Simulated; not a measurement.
# CdBr2 (layers cut from the bulk crystal): the gap up the ladder of methods

What gap does each level of theory give for CdBr2 (layers cut from the bulk crystal), and in what time?

Calculated with an electronic-structure code; density functionals, hybrids and G0W0, plane waves, PAW.

## (1) Set-up

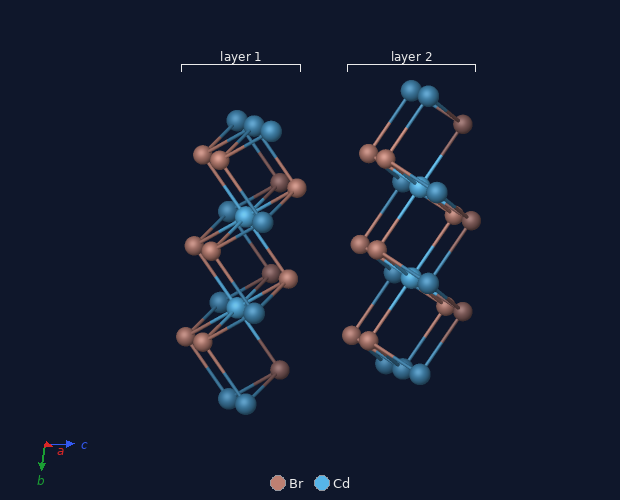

The starting structure, seen from the side, with the c axis across the page (bromine pink, cadmium blue). 1×2×1 cells are drawn. Some periodic images of atoms are drawn too.

The cell holds 6 atoms: 4 Br and 2 Cd. Its edges and angles: a = 3.917 Å, b = 3.917 Å, c = 41.600 Å, α = 90.0°, β = 90.0°, γ = 120.0°. It derives from CdBr2. Regions: layer 1, 3 atoms (2 Br and 1 Cd); layer 2, 3 atoms (2 Br and 1 Cd). Vacuum lies along c.

The structure was relaxed with PBEsol-D3(BJ). At the settings of the band run the largest force is still 0.05 eV/Å. The runs that relaxed it are not among those shown. The default PAW set here is soft_2. Its files were made with PBE. The Coulomb interaction is cut off across the vacuum.

## (2) PBEsol on the 6×6×1 mesh

Levels along a band path and on the mesh show where this functional puts the band edges.

This step: DFT, PBEsol, plane waves, PAW.

Input file input.yaml:

```yaml
crystal:
  lattice:
    - [3.916923109, 0.0, 0.0]
    - [-1.9584615545, 3.392154917, 0.0]
    - [0.0, 0.0, 41.6]
  atoms:
    - { symbol: Br, position: [0.0, 0.0, 0.389218264] }
    - { symbol: Cd, position: [0.3333333333, 0.6666666667, 0.4270368517] }
    - { symbol: Br, position: [0.6666666667, 0.3333333333, 0.4646310689] }
    - { symbol: Br, position: [0.0, 0.0, 0.5353627557] }
    - { symbol: Cd, position: [0.6666666667, 0.3333333333, 0.572966404] }
    - { symbol: Br, position: [0.3333333333, 0.6666666667, 0.610781736] }
  periodic: [true, true, false]
kpoints:
  mp_grid: { grid: [6, 6, 1] }
  band_path:
    path:
      - [0, 0, 0]
      - [0.5, 0, 0]
      - [0.3333333333333, 0.3333333333333, 0]
      - [0, 0, 0]
    npoints: 10
hamiltonian:
  xc: pbesol
scf:
  occupations: { method: fermi_dirac, width: 0.02 }
  n_extra_bands: 6
output:
  eigenvalues: true
  forces: true
  stress: true
  write_density: true
  write_potential: true
  elf: true
  volumetric_format: npy
```

Launch:

```bash
$ dft run input.yaml --threads 4 --pin off --max-ram 17510MiB --backend cpu --events-out ev --progress --plain --runs-dir out
```

Numbers of over 12 decimals in the logs are rounded to 6 here.

Output:

```text
scf.n_extra_bands = 6 over 34 filled bands (N_el = 68.0): the run solves 40 bands
Engine: dft, aarch64-unknown-linux-gnu
Pseudopotentials: kind: paw
Pseudopotential: Br, paw, valence charge 7, recommended cutoff 420 eV (normal), Br.paw
Pseudopotential: Cd, paw, valence charge 20, recommended cutoff 420 eV (normal), Cd.paw
Functional definition: PBEsol
  exchange = pbesol_x
  correlation = pbesol_c
Crystal: 6 atoms, lattice volume = 552.731 Å³
Basis set: ecut = 420 eV, 10939 PW (Γ), exchange–correlation on 54×54×576 points (8 copies of the dense FFT grid, shifted against one another)
Bands: 40, of which v1, the nominal top of the filled ones, is band 34 counted from 1 (33 counted from 0)
Symmetry: 6 space group operations
Space group: P3m1 (ITA 156), of the structure as read, at distance tolerance 8.2e-5 Å
k-points: 7 of 36 (time reversal used)
Non-local potential: Br, projectors of the file, l = 0: 2, l = 1: 2, l = 2: 2
Non-local potential: Cd, projectors of the file, l = 0: 3, l = 1: 2, l = 2: 2, l = 3: 1
PAW form: soft (Blöchl's): semilocal exchange-correlation on the pseudo side does not see the compensation charge
PAW frozen core: Br, regenerated for the run's functional, and the local potential with it (the file was generated under x = pbe(κ = 0.804, μ = 0.219515), c = pbe(β = 0.066725))
PAW frozen core: Cd, regenerated for the run's functional, and the local potential with it (the file was generated under x = pbe(κ = 0.804, μ = 0.219515), c = pbe(β = 0.066725))
PAW one-centre angular grid: Br, 110 points (default); XC on 64 Gauss nodes
PAW one-centre angular grid: Cd, 590 points (default); XC on 64 Gauss nodes
Initial density: superposition of atomic densities (neutral atoms: chi_scale 0, normalization atom), corrected by the library's trained network
Initial wavefunctions: pseudopotential atomic-orbital guess
Functional: x = pbesol(κ = 0.804, μ = 0.123457), c = pbesol(β = 0.046)
SCF iter   1: F=—  HF=-27319.108939 eV  |F-HF|=—  |Δ(HF+E_count)|=         —  Δρ=1.82e-3  dr2=2.22e-2  ethr=1.77e-3  ⟨swp⟩=21.9  Hψ=2069  notcnv=0
preconditioner: auto → Resta (q_TF=auto, 1.924 Å⁻¹)  ε∞=2.0  [insulator: Δε(μ)=3.045 eV  Ē_g=11.419 eV  σ=0.020 eV  W_gap=1.00  n_scr=66 (ndim 8)  ℏωp=11.4 eV  f_vac=0.696  D(μ)=0.00/eV (n_scr^D=0)  ε∞_Penn≈2.0  vacuum switching on, ρ_ref=9.5e-3 e/Å³]
SCF iter   2: F=—  HF=-27319.109134 eV  |F-HF|=—  |Δ(HF+E_count)|=   1.95e-4  Δρ=7.38e-4  dr2=2.75e-3  ethr=3.27e-5  ⟨swp⟩=3.6  Hψ=811  notcnv=0  defer=12
SCF iter   3: F=—  HF=-27319.108875 eV  |F-HF|=—  |Δ(HF+E_count)|=   2.59e-4  Δρ=2.15e-4  dr2=1.70e-4  ethr=4.04e-6  ⟨swp⟩=3.3  Hψ=656  notcnv=0  defer=12
SCF iter   4: F=—  HF=-27319.108908 eV  |F-HF|=—  |Δ(HF+E_count)|=   3.28e-5  Δρ=8.48e-5  dr2=4.61e-5  ethr=2.50e-7  ⟨swp⟩=2.1  Hψ=508  notcnv=0  defer=12
SCF iter   5: F=—  HF=-27319.109113 eV  |F-HF|=—  |Δ(HF+E_count)|=   2.05e-4  Δρ=1.71e-5  dr2=3.15e-6  ethr=6.78e-8  ⟨swp⟩=3.3  Hψ=589  notcnv=0  defer=12
SCF iter   6: F=—  HF=-27319.109114 eV  |F-HF|=—  |Δ(HF+E_count)|=   1.48e-6  Δρ=1.06e-5  dr2=1.74e-6  ethr=4.63e-9  ⟨swp⟩=2.9  Hψ=549  notcnv=0  defer=12
SCF iter   7: F=-27319.109114 eV  HF=-27319.109114 eV  |F-HF|=7.14e-8  |Δ(HF+E_count)|=   1.77e-7  Δρ=3.65e-6  dr2=5.64e-8  ethr=1.47e-10  ⟨swp⟩=24.9  Hψ=3250  notcnv=0
SCF 1 converged in 7 iterations: F = -27319.109114 eV  dr2 = 5.64e-8
[...]
NSCF: frozen V_eff on 31 k-points
WARN: The output density's exchange-correlation potential varies sharply where the density is thin. Do not read a vacuum level from v_tot or v_xc, or from such a field of the output density. On a cell that repeats whose density bears no net charge and no dipole along the vacuum's axis use v_es (v_loc + v_h of the components); under efield.dipole_correction with no amplitude use v_es + v_field, which holds any externa [...]
SCF converged after 7 iterations
Free energy (F): -27319.109114 eV
Harris-Foulkes:  -27319.109114 eV  (|F-HF|=7.14e-8)
Internal energy: -27319.109114 eV  (E = F + TS)
E sigma→0 (E₀):  -27319.109114 eV
Fermi energy:    -5.531836 eV
--- Per-component energies (eV) ---
  E_band       = -1906.748969
  E_kinetic    = 1543.369254
  E_local      = -219784.657982  (includes V_loc(G=0)·N_el)
  E_nonlocal   = 358.968676
  E_hartree    = 108980.919815
  E_xc         = -1395.385138
  E_vxc        = -855.341090  (∫ρ·V_xc dr)
  E_paw        = -16842.501031  (= ΣΔE_a)
  E_vpaw       = -1130.926758  (= ΣTr[D̂ρ^β])
  E_aug_tail   = 0.000023  (compensation charges beyond the density's cutoff)
  E_ewald      = 99819.124268
  E_core_change = 1.053001  (= ΣΔE_core)
  E_smearing   = -0.000000  (= −TS)
  E_closure    = 0.000000  (closes the sum)
  Σ components = -27319.109114   (vs F -27319.109114, Δ=0.00e0)
--- Forces (eV/Å), atoms counted from 1 ---
  atom   1  Br    -0.00000000    -0.00000000    -0.05075356
  atom   2  Cd     0.00000000     0.00000000    -0.05276984
  atom   3  Br     0.00000000     0.00000000    -0.02687152
  atom   4  Br     0.00000000     0.00000000     0.02702102
  atom   5  Cd    -0.00000000    -0.00000000     0.05266514
  atom   6  Br    -0.00000000    -0.00000000     0.05071233
  max |Σ_I F_I| component: 3.58e-6 eV/Å
--- 2D stress c σ (N/m, compression-positive) ---
        1.518907       0.000000       0.000000
        0.000000       1.518907       0.000000
        0.000000       0.000000       0.000000
  P = ½ c Tr σ = 1.5189 N/m
--- Band table (eV; the first three rows and the last of 7) ---
  k-point 0: bands = [... 30 lower, -7.1684, -7.1684, -7.0806, -7.0806, -4.0095, -3.2692, -1.8427 (-1.8427°), -1.8390 (-1.8390°), ... 2 higher]
  k-point 1: bands = [... 30 lower, -7.7882, -7.3554, -7.2345, -7.1072, -3.1529, -2.8421, -0.9974 (-0.9974°), -0.9435 (-0.9435°), ... 2 higher]
  k-point 2: bands = [... 30 lower, -7.7578, -7.3476, -7.3338, -7.1663, -3.1090, -2.8655, -1.1795, -0.8422, ... 2 higher]
  k-point 6: bands = [... 30 lower, -7.8964, -7.6555, -7.6486, -7.4048, -2.6844, -2.6471, -0.0500, 0.1652, ... 2 higher]
  ° read free of the cell's end (the report's vacuum.weakly_bound_levels)
```

Elapsed: 11 s, on 4 threads of Arm Neoverse V2, shared host; peak memory 1 GiB.

In the SCF lines HF is the Harris–Foulkes energy and dr2 the Hartree energy of the density residual, in eV; the loop may stop once dr2 is under the threshold and the program's other checks hold. Hψ counts applications of the Hamiltonian.

Numbers from this step:

```yaml
filled_bands: 34
gap: 3.071 eV
valence_top_at: Γ
conduction_bottom_at: Γ
least_direct_gap: 3.071 eV
cell_height: 41.6 Å
thickness_between_outer_atoms: 9.217 Å
ionisation_potential_top_face: 7.079 eV
electron_affinity_top_face: 4.008 eV
```

Over mesh and path the gap is 3.071 eV, direct, at k = Γ. The program's warnings for this run: xc potential rough in thin density.

## (3) PBEsol+SOC on the 6×6×1 mesh

This run has two-component orbitals with spin-orbit coupling.

This step: DFT, PBEsol with spin-orbit coupling, plane waves, PAW.

input.yaml, the sections that differ from step 2:

```yaml
kpoints:
  mp_grid: { grid: [6, 6, 1] }
  band_path:
    path: [[0.0, 0.0, 0.0], [0.5, 0.0, 0.0], [0.3333333333, 0.3333333333, 0.0]]
    npoints: 1
scf:
  occupations: { method: fixed }
  n_extra_bands: 12
magnetization:
  noncollinear: true
  spin_orbit: true
output:
  eigenvalues: true
  forces: true
  stress: true
# crystal, hamiltonian: as in step 2
```

Output:

```text
[...]
non-collinear run that drives no moment, with spin-orbit: no starting moment large enough to seed its density (crystal.atoms[].spin), no starting occupations that ask for one, no magnetisation constraint and no magnetic field, so the semilocal B_xc is pinned to zero
Crystal: 6 atoms, lattice volume = 552.731 Å³
Basis set: ecut = 420 eV, 10939 PW (Γ), exchange–correlation on 54×54×576 points (8 copies of the dense FFT grid, shifted against one another)
Bands: 80, of which v1, the nominal top of the filled ones, is band 68 counted from 1 (67 counted from 0)
Symmetry: 6 space group operations + 6 with time reversal
[...]
k-points: 7 of 36 (time reversal used)
Projection manifold: j_resolved (fully-relativistic pseudo-atomic orbitals)
[...]
atom   3  Br     0.00000000     0.00000000    -0.02627732
  atom   4  Br     0.00000000     0.00000000     0.02637890
  atom   5  Cd    -0.00000000     0.00000000     0.05265074
  atom   6  Br    -0.00000000    -0.00000000     0.05126118
  max |Σ_I F_I| component: 7.07e-6 eV/Å
--- 2D stress c σ (N/m, compression-positive) ---
        1.517245       0.000000       0.000000
        0.000000       1.517245       0.000000
        0.000000       0.000000       0.000000
  P = ½ c Tr σ = 1.5172 N/m
--- Band table (eV; the first three rows and the last of 7) ---
  k-point 0: bands = [... 64 lower, -7.0036, -7.0036, -6.9147, -6.9147, -4.0012, -4.0012, -3.2602, -3.2602, ... 8 higher]
  k-point 1: bands = [... 64 lower, -7.2001, -7.1963, -7.0554, -7.0551, -3.1466, -3.1438, -2.8373, -2.8335, ... 8 higher]
  k-point 2: bands = [... 64 lower, -7.2988, -7.2615, -7.0881, -7.0790, -3.1079, -3.0976, -2.8663, -2.8534, ... 8 higher]
  k-point 6: bands = [... 64 lower, -7.5983, -7.5863, -7.4058, -7.3740, -2.6828, -2.6815, -2.6439, -2.6387, ... 8 higher]
  ° read free of the cell's end (the report's vacuum.weakly_bound_levels)
[key lines of the parts left out:]
SCF converged after 9 iterations
Magnetization: |M| = 0.0000 μB,  M = (+0.0000, +0.0000, +0.0000) μB
Free energy (F): -27325.800200 eV
Fermi energy:    -6.914714 eV
```

Elapsed: 39 s, on 4 threads; peak memory 2.9 GiB; 2.6 min of CPU time.

This step gave:

```
gap                             : 2.913 eV
valence top at                  : Γ
conduction bottom at            : Γ
least direct gap                : 2.913 eV
cell height                     : 41.6 Å
thickness between outer atoms   : 9.217 Å
ionisation potential (top face) : 6.913 eV
electron affinity (top face)    : 3.999 eV
```

Over mesh and listed points the gap is 2.913 eV, direct, at k = Γ. PBEsol+SOC against PBEsol: 2.913 − 3.071 = −0.158 eV, with the same mesh, set of files (read in its fully relativistic form for the spin-orbit run) and cutoff, and both edges at the same k points. The spin-orbit run sees mesh and listed points alone, so its gap is an upper bound: the coupling can move an edge off these points, the more so as this crystal has no centre of inversion, and the change over the zone, its sign included where it is small, is not known.

## (4) HSE06 on the 3×3×1 mesh

HSE06 mixes in a quarter of exact exchange at short range.

This step: DFT, HSE06, plane waves, PAW.

Edit input.yaml of step 3 so:

```diff
@@ -14,3 +14,3 @@
 kpoints:
-  mp_grid: { grid: [6, 6, 1] }
+  mp_grid: { grid: [3, 3, 1] }
   band_path:
@@ -19,12 +19,7 @@
 hamiltonian:
-  xc: pbesol
+  xc: hse06
 scf:
   occupations: { method: fixed }
-  n_extra_bands: 12
-magnetization:
-  noncollinear: true
-  spin_orbit: true
+  n_extra_bands: 6
 output:
   eigenvalues: true
-  forces: true
-  stress: true
```

Output:

```text
[...]
exact exchange: scf.exx.singularity resolves to wigner_seitz, which cuts the screened interaction at the faces of the exchange supercell's Wigner-Seitz cell, so that each pair interacts once, at the shortest of its separations (the periodic images that this leaves out come, for a point-like exchange hole, to about 0.001 eV on a filled level). The cut falls within the interaction's reach, and what an exchange supercel [...]
[...]
Internal energy: -27661.912626 eV  (E = F + TS)
E sigma→0 (E₀):  -27661.912626 eV
Fermi energy:    -7.888980 eV
[...]
--- Band table (eV) ---
  k-point 0: bands = [... 30 lower, -7.9797, -7.9797, -7.8890, -7.8890, -3.4663, -2.7424, -1.2992, -1.2956, ... 2 higher]
  k-point 1: bands = [... 30 lower, -8.5822, -8.1594, -8.1392, -7.9697, -2.5454, -2.2958, -0.6540, -0.3278, ... 2 higher]
  k-point 2: bands = [... 30 lower, -8.7311, -8.4789, -8.4689, -8.2168, -2.1108, -2.0673, 0.5052, 0.7294, ... 2 higher]
  the weakly bound empty levels are not read free of the cell's end (exact_exchange)
[key lines of the parts left out:]
Free energy (F): -27661.912626 eV
```

Elapsed: 79 s, on 4 threads; peak memory 4 GiB; 4.7 min of CPU time.

This step gave:

```yaml
gap: 4.423 eV
valence_top_at: Γ
conduction_bottom_at: Γ
least_direct_gap: 4.423 eV
ionisation_potential_top_face: 7.887 eV
electron_affinity_top_face: 3.464 eV
exact_exchange_fraction: 0.25
```

Over mesh and listed points the gap is 4.423 eV, direct, at k = Γ. HSE06 against PBEsol: 4.423 − 3.071 = +1.352 eV. The runs also differ in mesh (6×6×1 and 3×3×1), so how much of this comes from the functional alone is not known.

## (5) G0W0@PBEsol, 6×6×1 mesh, 657 empty bands, screening to 65 eV

G0W0 replaces the xc potential by a self-energy built once from the orbitals of the start. Levels are corrected in the window of bands that the input names, at points of the mesh.

This step: G0W0 on PBEsol, plane waves, PAW.

Edit input.yaml of step 4 so:

```diff
@@ -14,12 +14,13 @@
 kpoints:
-  mp_grid: { grid: [3, 3, 1] }
-  band_path:
-    path: [[0.0, 0.0, 0.0], [0.5, 0.0, 0.0], [0.3333333333, 0.3333333333, 0.0]]
-    npoints: 1
+  mp_grid: { grid: [6, 6, 1] }
 hamiltonian:
-  xc: hse06
+  xc: pbesol
 scf:
   occupations: { method: fixed }
-  n_extra_bands: 6
-output:
-  eigenvalues: true
+  convergence: { dr2_threshold: 1.0e-10 }
+gw:
+  n_empty_bands: 657
+  ecut_chi: 65.0
+  qp_bands: [v2, c2]
+  qp_kpoints: band_edges
+  screening: { model: contour_deformation }
```

Output:

```text
[...]
Crystal: 6 atoms, lattice volume = 552.731 Å³
Basis set: ecut = 420 eV, 10939 PW (Γ)
Bands: 41, of which v1, the nominal top of the filled ones, is band 34 counted from 1 (33 counted from 0)
Symmetry: 6 space group operations
[...]
k-points: 7 of 36 (time reversal used)
[...]
1    36     -2.8421   -10.8437    -3.3442   -15.3480  0.8101    -1.6656    -1.6821  root
[...]
6    33     -7.6487   -20.6397     2.5889   -17.0313  0.7751    -8.6877    -8.6680  root
     6    34     -7.4048   -20.9511     2.5405   -17.4055  0.7776    -8.4279    -8.4099  root
     6    35     -2.6844   -10.3667    -3.5307   -15.0993  0.8070    -1.4637    -1.4825  root
     6    36     -2.6471   -10.5229    -3.5457   -15.2861  0.8059    -1.4101    -1.4297  root
[key lines of the parts left out:]
SCF converged after 11 iterations
Free energy (F): -27319.109248 eV
Fermi energy:    -7.080619 eV
```

Run time: 17 min. Hardware: 4 threads; peak memory 9.8 GiB.

Numbers from this step:

* bands summed: 691
* plane waves in the screening matrix: 709
* G0W0 gap over the corrected points: 4.980 eV
* k of the valence top: 0, 0, 0
* k of the conduction bottom: 0, 0, 0
* starting gap on the mesh: 3.071 eV
* Z at the valence top: 0.7816
* Z at the conduction bottom: 0.8243
* least direct G0W0 gap over the corrected points: 4.980 eV

Over all 7 irreducible mesh points the G0W0 gap is 4.980 eV, direct, at k = Γ. The PBEsol gap of this run on the mesh is 3.071 eV. The two states that bound the G0W0 gap lie that far apart at the start, so the correction of the gap is 4.980 − 3.071 = +1.909 eV.

## (6) Gap and time by level

Each gap is the least one over the points named; times are wall times on shared hosts, not benchmarks. A G0W0 time includes the run's own self-consistent start. Runs with listed points see these and the mesh alone, so an edge that moves elsewhere is missed. Rows marked * are further runs, not shown as steps, whose inputs differ from the G0W0 step on the same start in the columns given; solver thresholds can differ too.

```
       level   mesh       files, cutoff  bands summed, screening                         points  gap (eV)  valence top  conduction bottom  least direct gap (eV)     time
      PBEsol  6×6×1  soft_2 PAW, 420 eV                        -                  mesh and path     3.071            Γ                  Γ                  3.071     11 s
  PBEsol+SOC  6×6×1  soft_2 PAW, 420 eV                        -         mesh and listed points     2.913            Γ                  Γ                  2.913     39 s
       HSE06  3×3×1  soft_2 PAW, 420 eV                        -         mesh and listed points     4.423            Γ                  Γ                  4.423     79 s
G0W0@PBEsol*  6×6×1  soft_2 PAW, 420 eV               305, 36 eV  all 7 irreducible mesh points     5.004            Γ                  Γ                  5.004  2.9 min
 G0W0@PBEsol  6×6×1  soft_2 PAW, 420 eV               691, 65 eV  all 7 irreducible mesh points     4.980            Γ                  Γ                  4.980   17 min
```

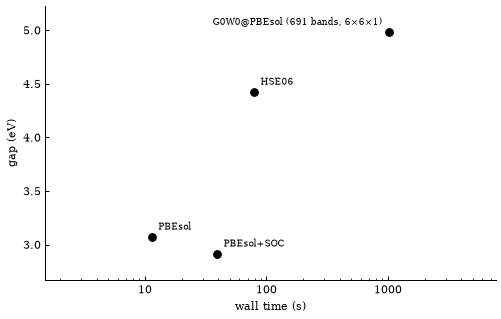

Gap against wall time for the runs shown as steps.

## (7) Summary of results

* PBEsol, over mesh and path: 3.071 eV
* PBEsol+SOC, over mesh and listed points: 2.913 eV
* HSE06, over mesh and listed points: 4.423 eV
* G0W0@PBEsol (691 bands, 6×6×1), over all 7 irreducible mesh points: 4.980 eV
* known limits: finite bands, screening cutoff and k mesh; no spin-orbit coupling in G0W0; d shells not analysed; screening cutoff under 40 eV in some runs

The rows run from 2.913 eV (PBEsol+SOC) to 5.004 eV (G0W0@PBEsol (305 bands, 6×6×1)). They differ in mesh, bands and screening cutoff of G0W0 and the points over which the gap was sought as well as in level, so only pairs that share these are like for like. PBEsol+SOC against PBEsol: 2.913 − 3.071 = −0.158 eV, with the same mesh, set of files (read in its fully relativistic form for the spin-orbit run) and cutoff, and both edges at the same k points. The spin-orbit run sees mesh and listed points alone, so its gap is an upper bound: the coupling can move an edge off these points, the more so as this crystal has no centre of inversion, and the change over the zone, its sign included where it is small, is not known. G0W0@PBEsol (691 bands, 6×6×1) moves the gap of its own start on the mesh by 4.980 − 3.071 = +1.909 eV, between the same two levels. Both edges that PBEsol shows over mesh and path lie at k points where levels were corrected. Levels at other points were not corrected, so a lower G0W0 gap elsewhere in the zone is not ruled out. What spin-orbit coupling does to the G0W0 levels was not computed, so no sum with the G0W0 gap is formed. For G0W0@PBEsol: from 305 bands and 36 eV to 691 bands and 65 eV the gap moves by 4.980 − 5.004 = −0.024 eV; bands and screening cutoff rise together, so their parts are not told apart. Two runs can't test a law of convergence, so the limit is not known. The G0W0 runs are scalar-relativistic. One-shot GW is known to converge slowly in bands for compounds with shallow d shells. The cell holds Cd; the filling of the d shell and its place against the gap were not analysed here. No pair of G0W0 runs that differ in the mesh alone is shown (6×6×1 is a supercell whose nearest images lie 24 Å apart), so the error from the mesh is not known here. G0W0 is shown with one set of atomic data (soft_2 PAW), so the error from the files is not known here. A screening cutoff under 40 eV is crude: G0W0@PBEsol with 305 bands at 36 eV.

[Paths, hosts, dates, memory and timing lines, banners, echoed tables and standing remarks are left out of the program output.]

[Logs are printed without paths, hosts, clocks, repeated set-up lines and the standing remarks that a program may print on its own settings, such as how far it seeks lower states.]

[Runs of the session that timed out or met a known fault of the program may be left out.]

[Cells called generated may have been cut or substituted from an entry of the Crystallography Open Database or the Materials Project.]

[Hosts, paths, dates, database ids (printed as entryN), source tags and the programs' standing remarks are cut or masked in the printed files.]
